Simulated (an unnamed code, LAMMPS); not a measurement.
# Settings and their price: liquid mixture of dimethyl sulfoxide and formic acid at 300 K (235 atoms)

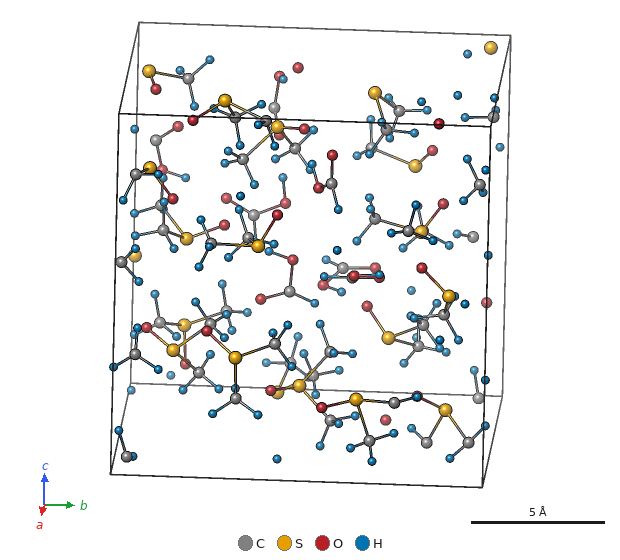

The cell (carbon grey, sulfur orange, oxygen red, hydrogen blue). Bonds to atoms that aren't drawn are left out. Some periodic images of atoms are drawn too.

Density of this cell: 1.12 g/cm³. The cell holds 235 atoms: 47 C, 20 S, 34 O and 134 H. Cell: a = 14.089 Å, b = 14.089 Å, c = 14.089 Å, α = 90.0°, β = 90.0°, γ = 90.0°. 20 dimethyl sulfoxide, 7 formic acid placed at random, at 1.12 g/cm³; overlaps pushed apart, then 10 ps at 450 K with MMFF94 bonds, angles, torsions, charges and radii (Halgren, J. Comput. Chem. 17, 490 (1996)) in harmonic and 12-6 forms. Snapshot after 20 ps at 300 K and fixed volume.

Geometry: as in the input.

Reference run: Kohn-Sham DFT, PBE+D3(BJ), PAW (set soft_2), plane waves (unnamed code), cutoff 420 eV, Γ point, fixed occupations.

```
r.m.s. force component                           : 0.7957 eV/Å
pressure                                         : 0.5193 GPa
gap (highest filled to lowest empty level) : 3.32 eV
SCF cycles                                       : 11
time                                             : 22 s on 8 threads of Intel Xeon Platinum 8488C (Sapphire Rapids), shared host
```

Variants, in no order:
A. functional PBEsol+D3(BJ)
B. k-mesh 2×2×2
C. functional revPBE+D3(BJ)
D. support functions medium

**Question.** Rank the variants by how far their forces lie from the reference's, least first.

B, D, C, A.

| variant | Δ force, r.m.s. (meV/Å) | share of r.m.s. force (%) |
| --- | --- | --- |
| B. k-mesh 2×2×2 | 0.302 | 0.0379 |
| D. support functions medium | 6.07 | 0.763 |
| C. functional revPBE+D3(BJ) | 64.4 | 8.09 |
| A. functional PBEsol+D3(BJ) | 133 | 16.8 |

[Logs are printed without paths, hosts, clocks, repeated set-up lines and the standing remarks that a program may print on its own settings, such as how far it seeks lower states.]

[Hosts, paths, dates, database ids (printed as entryN), source tags and the programs' standing remarks are cut or masked in the printed files.]

[The MMFF94 radii named for the starting cell were scaled by 0.96; in molecules described by MMFF94, hydrogen bound to N, O or S took a small fixed 12-6 site in their place.]
